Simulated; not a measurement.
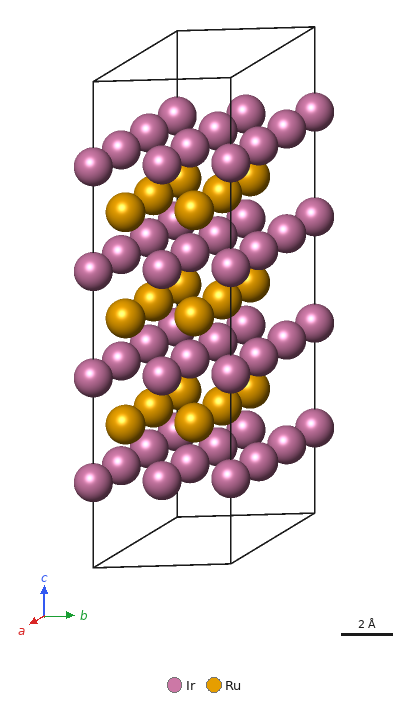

*The structure (spheres-only view of the 3 × 2 repeat of the cell, with the vacuum cut short, seen slightly off an axis).*

Single-point calculation of Ir$_{4}$Ru$_{3}$

Ir$_{4}$Ru$_{3}$ (slab, 7 atoms in the cell), computed with DFT, PBE, plane waves, PAW, no spin polarisation.

The structure derives from a Materials Project entry. Figures and captions count atoms from 1; the log counts them from 0 in places.

**The input**
```yaml
crystal:
  lattice:
    - [2.7367211799, 0.0, 0.0]
    - [-1.36836059, 2.3700700649, 0.0]
    - [0.0, 0.0, 28.0770991048]
  atoms:
    - { symbol: Ir, position: [0.0, 0.0, 0.2690021048] }
    - { symbol: Ru, position: [0.6666666667, 0.3333333333, 0.3446993219] }
    - { symbol: Ir, position: [0.0, 0.0, 0.4221911334] }
    - { symbol: Ru, position: [0.6666666667, 0.3333333333, 0.5000000001] }
    - { symbol: Ir, position: [0.0, 0.0, 0.5778088659] }
    - { symbol: Ru, position: [0.6666666667, 0.3333333333, 0.6553006787] }
    - { symbol: Ir, position: [0.0, 0.0, 0.7309978952] }
  symmetry: { detect: false }
basis:
  ecutwfc: 420
kpoints:
  mp_grid: { grid: [19, 19, 1] }
hamiltonian:
  xc: pbe
scf:
  occupations: { method: gaussian, width: 0.1 }
output:
  forces: true
  eigenvalues: true
efield:
  axis: 3
  dipole_correction: true
  ramp_width: 0.04
```

Hardware: 2 threads of Arm Neoverse V2, 24 GiB of memory available, shared host.

Launch command:
```bash
dft run input.yaml --threads 2 --pin off --max-ram 5632MiB --backend cpu --events-out ev --progress --plain --runs-dir out
```

**What the program printed**
```
Engine: dft, aarch64-unknown-linux-gnu
Pseudopotentials: kind: paw
Pseudopotential: Ir, paw, valence charge 17, recommended cutoff 420 eV (normal), Ir.paw
Pseudopotential: Ru, paw, valence charge 16, recommended cutoff 420 eV (normal), Ru.paw
Functional definition: PBE
  parameter kappa = 0.804
  parameter beta = 0.06672455060314922
  exchange = pbe_x(kappa = kappa, mu = beta*pi^2/3)
  correlation = pbe_c(beta = beta)
Crystal: 7 atoms, lattice volume = 182.114 Å³
Basis set: ecut = 420 eV, 3567 PW (Γ), exchange–correlation on 40×40×384 points (8 copies of the dense FFT grid, shifted against one another)
Bands: 70, of which v1, the nominal top of the filled ones, is band 58 counted from 1 (57 counted from 0)
Symmetry: 1 space group operations
k-points: 181 of 361 (time reversal used)
Non-local potential: Ir, projectors of the file, l = 0: 3, l = 1: 2, l = 2: 2, l = 3: 1
Non-local potential: Ru, projectors of the file, l = 0: 3, l = 1: 2, l = 2: 2, l = 3: 1
PAW form: soft (Blöchl's): semilocal exchange-correlation on the pseudo side does not see the compensation charge
PAW one-centre angular grid: Ir, 590 points (default); XC on 64 Gauss nodes
PAW one-centre angular grid: Ru, 590 points (default); XC on 64 Gauss nodes
Initial density: superposition of atomic densities (neutral atoms: chi_scale 0, normalization atom), corrected by the library's trained network
Initial wavefunctions: pseudopotential atomic-orbital guess
Functional: x = pbe(κ = 0.804, μ = 0.2195149727645171), c = pbe(β = 0.06672455060314922)
SCF iter   1: F=—  HF=-65375.861355 eV  |F-HF|=—  |Δ(HF+E_count)|=         —  Δρ=9.27e-3  dr2=2.13e0  ethr=1.77e-3  p=0.000 e·Å  D=1.39e-9 V/Å  ΔV_dip=-0.00 eV  dr2_dipole=5.61e-9  V_vac-E_F(+/−)=5.11/5.11 eV  ⟨swp⟩=7.8  Hψ=54140  notcnv=0  defer=61
efield: sawtooth ramp at fractional position 0.9800 (placed from the atoms, in the widest stretch of the axis that holds none; the zero of the levels goes with the place), width 0.0400; the density the first Hamiltonian is built on has a dipole p = 0.000 e·Å; the dipole correction subtracts the counter field D = 1.39e-9 V/Å, which shifts the + side's vacuum level by -0.00 eV against the − side's; the planar-averaged density in the ramp window peaks in size at 5.6e-5 e/Å³
preconditioner: auto → LDOS  [metal: Δε(μ)=0.012 eV  Ē_g=5.653 eV  σ=0.100 eV  W_gap=0.07  n_scr=22 (ndim 8)  ℏωp=21.3 eV  f_vac=0.418  D(μ)=9.27/eV (n_scr^D=104)  β→1.0]
SCF iter   2: F=—  HF=-65375.853653 eV  |F-HF|=—  |Δ(HF+E_count)|=   7.70e-3  Δρ=2.76e-3  dr2=4.13e-2  ethr=1.77e-3  p=0.000 e·Å  D=1.35e-7 V/Å  ΔV_dip=-0.00 eV  dr2_dipole=1.10e-8  V_vac-E_F(+/−)=5.40/5.40 eV  ⟨swp⟩=1.0  Hψ=14661  notcnv=0  defer=73
SCF iter   3: F=—  HF=-65375.853076 eV  |F-HF|=—  |Δ(HF+E_count)|=   5.77e-4  Δρ=2.08e-3  dr2=2.19e-2  ethr=3.56e-5  p=0.000 e·Å  D=7.21e-7 V/Å  ΔV_dip=-0.00 eV  dr2_dipole=6.89e-9  V_vac-E_F(+/−)=5.41/5.41 eV  ⟨swp⟩=3.2  Hψ=26642  notcnv=0  defer=222
SCF iter   4: F=—  HF=-65375.850807 eV  |F-HF|=—  |Δ(HF+E_count)|=   2.27e-3  Δρ=3.65e-4  dr2=7.30e-4  ethr=1.88e-5  p=0.000 e·Å  D=6.72e-7 V/Å  ΔV_dip=-0.00 eV  dr2_dipole=8.46e-11  V_vac-E_F(+/−)=5.43/5.43 eV  ⟨swp⟩=2.0  Hψ=17336  notcnv=0  defer=222
SCF iter   5: F=—  HF=-65375.850707 eV  |F-HF|=—  |Δ(HF+E_count)|=   1.01e-4  Δρ=1.51e-4  dr2=1.11e-4  ethr=6.30e-7  p=0.000 e·Å  D=6.50e-7 V/Å  ΔV_dip=-0.00 eV  dr2_dipole=2.21e-11  V_vac-E_F(+/−)=5.43/5.43 eV  ⟨swp⟩=3.0  Hψ=21661  notcnv=0  defer=222
SCF iter   6: F=—  HF=-65375.850707 eV  |F-HF|=—  |Δ(HF+E_count)|=   7.07e-8  Δρ=4.69e-5  dr2=1.10e-5  ethr=9.57e-8  p=0.000 e·Å  D=3.24e-7 V/Å  ΔV_dip=-0.00 eV  dr2_dipole=1.04e-12  V_vac-E_F(+/−)=5.43/5.43 eV  ⟨swp⟩=2.0  Hψ=16361  notcnv=0  defer=222
SCF iter   7: F=—  HF=-65375.851120 eV  |F-HF|=—  |Δ(HF+E_count)|=   4.13e-4  Δρ=9.61e-6  dr2=4.53e-7  ethr=9.47e-9  p=0.000 e·Å  D=9.09e-8 V/Å  ΔV_dip=-0.00 eV  dr2_dipole=1.35e-11  V_vac-E_F(+/−)=5.43/5.43 eV  ⟨swp⟩=2.1  Hψ=17129  notcnv=0  defer=219
SCF iter   8: F=-65375.851120 eV  HF=-65375.851120 eV  |F-HF|=7.90e-8  |Δ(HF+E_count)|=   1.52e-7  Δρ=3.48e-6  dr2=3.38e-8  ethr=8.62e-11  p=0.000 e·Å  D=5.37e-8 V/Å  ΔV_dip=-0.00 eV  dr2_dipole=1.29e-11  V_vac-E_F(+/−)=5.43/5.43 eV  ⟨swp⟩=13.4  Hψ=63695  notcnv=0
SCF 1 converged in 8 iterations: F = -65375.851120 eV  dr2 = 3.38e-8
  greatest PAW one-centre occupation: 1.000 electrons in one spin orbital (limit 2), on the Ir atom at site 2 (counted from 0), in its partial waves of l = 0
```

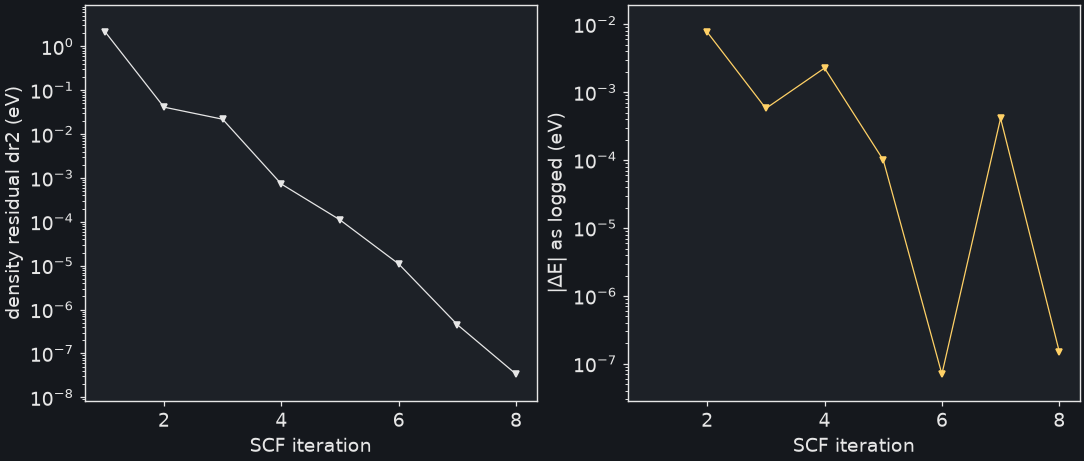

*Convergence of the self-consistent field: density residual dr2 and size of the energy change against the SCF iteration.*

The residual falls at every step.

```
SCF converged after 8 iterations
Free energy (F): -65375.851120 eV
Harris-Foulkes:  -65375.851120 eV  (|F-HF|=7.90e-8)
Internal energy: -65375.805211 eV  (E = F + TS)
E sigma→0 (E₀):  -65375.828165 eV
Entropy (-TS):   -0.045909 eV (-6.558 meV/atom)
Fermi energy:    10.804254 eV
Dipole field:    D = -0.000005 V/Å  (p = -0.000005 e·Å, saw-weighted, corrected)
Work function:   Φ+ = 5.4278 eV   Φ− = 5.4277 eV
Levels:          The Fermi level and band energies are counted from a zero that moves with the ramp; work functions are not
--- Per-component energies (eV) ---
  E_band       = -2107.752775
  E_kinetic    = 4024.292490
  E_local      = -194512.925360  (includes V_loc(G=0)·N_el)
  E_nonlocal   = 1321.198567
  E_hartree    = 95281.856595
  E_xc         = -1639.123498
  E_vxc        = -1912.055792  (∫ρ·V_xc dr)
  E_paw        = -47275.438161  (= ΣΔE_a)
  E_vpaw       = -1591.964866  (= ΣTr[D̂ρ^β])
  E_aug_tail   = -0.000279  (compensation charges beyond the density's cutoff)
  E_efield     = 0.000000  (sawtooth field / dipole correction)
  E_vefield    = 0.000000  (∫n·V_field dr)
  E_ewald      = 77424.334436
  E_smearing   = -0.045909  (= −TS)
  E_closure    = -0.000000  (closes the sum)
  Σ components = -65375.851120   (vs F -65375.851120, Δ=0.00e0)
--- Forces (eV/Å), atoms counted from 1 ---
  atom   1  Ir    -0.00000001     0.00000004    -0.09176291
  atom   2  Ru    -0.00000001    -0.00000001     0.10955309
  atom   3  Ir    -0.00000002     0.00000003    -0.00050010
  atom   4  Ru     0.00000010     0.00000005     0.00000001
  atom   5  Ir    -0.00000001     0.00000002     0.00050096
  atom   6  Ru    -0.00000005    -0.00000003    -0.10955365
  atom   7  Ir     0.00000000     0.00000002     0.09176411
  max |Σ_I F_I| component: 1.51e-6 eV/Å
--- Band table (eV; the first three rows and the last of 181) ---
  k-point 0: bands = ["-82.0890", "-82.0890", "-81.5629", "-81.5629", "-62.4795", "-62.4795", "-62.3799", "-38.9966", "-38.9843", "-38.6748", "-38.6748", "-38.6746", "-38.6746", "-38.3805", "-38.3805", "-38.1768", "-38.1768", "-38.1768", "-38.1768", "-32.5194", "-32.5165", "-32.4225", "-32.0773", "-32.0773", "-32.0773", "-32.0773", "-31.9753", "-31.9753", "1.0935", "1.6078", "2.5104", "2.6432", "3.9626", "4.1668", "4.4051", "7.0574", "7.0574", "7.0844", "7.1729", "7.1729", "7.4482", "7.6459", "7.6459", "7.6583", "7.6583", "7.7723", "7.7974", "7.9167", "7.9167", "8.0905", "8.0905", "8.2704", "8.3495", "8.3495", "9.0437", "9.0437", "9.5189", "9.6154", "9.6154", "10.3120", "10.3120", "10.7792", "10.7792", "10.9707", "11.3215", "11.3215", "11.3408", "11.5105", "11.5105", "11.5198"]
  k-point 1: bands = ["-82.0879", "-82.0879", "-81.5618", "-81.5618", "-62.4770", "-62.4770", "-62.3774", "-38.9942", "-38.9823", "-38.6902", "-38.6901", "-38.6785", "-38.6783", "-38.3785", "-38.3785", "-38.1921", "-38.1921", "-38.1805", "-38.1805", "-32.5170", "-32.5143", "-32.4203", "-32.0956", "-32.0956", "-32.0817", "-32.0817", "-31.9936", "-31.9797", "1.2004", "1.7128", "2.6168", "2.7519", "4.0432", "4.2526", "4.4945", "6.8779", "7.0648", "7.1169", "7.1346", "7.2519", "7.3754", "7.5431", "7.6076", "7.6085", "7.7170", "7.7292", "7.7954", "7.9655", "7.9733", "7.9831", "8.1544", "8.2812", "8.3819", "8.4165", "8.9597", "8.9968", "9.3485", "9.5587", "9.5850", "10.2693", "10.2849", "10.4602", "10.6654", "10.7676", "10.9417", "11.3266", "11.5404", "11.5420", "11.5633", "12.1252"]
  k-point 2: bands = ["-82.0849", "-82.0849", "-81.5588", "-81.5588", "-62.4698", "-62.4698", "-62.3703", "-38.9873", "-38.9765", "-38.7349", "-38.7346", "-38.6892", "-38.6890", "-38.3725", "-38.3725", "-38.2363", "-38.2363", "-38.1911", "-38.1911", "-32.5099", "-32.5077", "-32.4141", "-32.1482", "-32.1482", "-32.0941", "-32.0941", "-32.0463", "-31.9922", "1.5118", "2.0164", "2.9218", "3.0642", "4.2683", "4.4930", "4.7443", "6.5994", "6.8010", "6.9991", "7.0570", "7.2252", "7.3591", "7.4781", "7.4802", "7.5255", "7.5588", "7.8528", "7.9165", "7.9201", "8.0123", "8.1800", "8.2058", "8.3353", "8.4188", "8.6073", "8.6499", "8.8950", "9.1008", "9.3349", "9.5258", "9.8592", "10.1257", "10.2200", "10.6094", "10.7405", "11.2347", "11.3344", "11.5923", "11.6258", "12.1144", "13.0010"]
  k-point 180: bands = ["-82.0506", "-82.0506", "-81.5246", "-81.5246", "-62.3893", "-62.3893", "-62.2899", "-39.2112", "-39.2081", "-38.9121", "-38.9100", "-38.8161", "-38.8156", "-38.7077", "-38.7077", "-38.3171", "-38.3171", "-38.3045", "-38.3045", "-32.7079", "-32.7078", "-32.6070", "-32.4348", "-32.4346", "-32.3403", "-32.2418", "-32.2418", "-32.1399", "3.6328", "3.6608", "4.1156", "4.2661", "4.4736", "4.5110", "4.7992", "5.2181", "5.5886", "5.7069", "5.9827", "6.0103", "6.6960", "7.2773", "7.6337", "7.6946", "8.3239", "8.5386", "8.5715", "8.8959", "8.9987", "9.6289", "9.6789", "10.2719", "10.4697", "10.8339", "11.2384", "11.4658", "11.4718", "11.6780", "11.7880", "11.8851", "11.9115", "12.0730", "12.0853", "12.7796", "12.8227", "13.2421", "13.2687", "14.5091", "15.5939", "16.4969"]
```

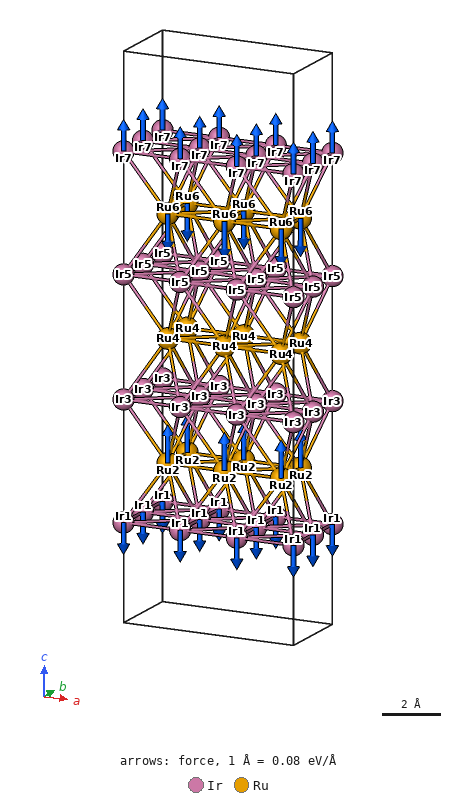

*Forces on the atoms as blue arrows (ball-and-stick view of the 3 × 2 repeat of the cell, with the vacuum cut short, seen slightly off an axis; atoms are numbered from 1 in the order of the input).*

The largest act on Ru2, Ru6 (0.11 eV/Å); Ir1, Ir7 (0.09 eV/Å). The geometry is not a stationary point of this energy.

**Results in brief**

- outcome: converged
- electrons treated: 116
- free energy: −65375.8511 eV
- Fermi energy: 10.804 eV
- gap on the k-point mesh: none (metallic)
- largest force (length of the vector): 0.110 eV/Å
- wall time: 76 s (CPU time 2.5 min)
- peak memory: 1.5 GiB

**Remarks**

Settings chosen away from the usual ones: crystal.symmetry set to {"detect": false}; kpoints.mp_grid.grid set to [19, 19, 1] (from [15, 15, 1]). Spin–orbit coupling is left out, which matters for Ir.
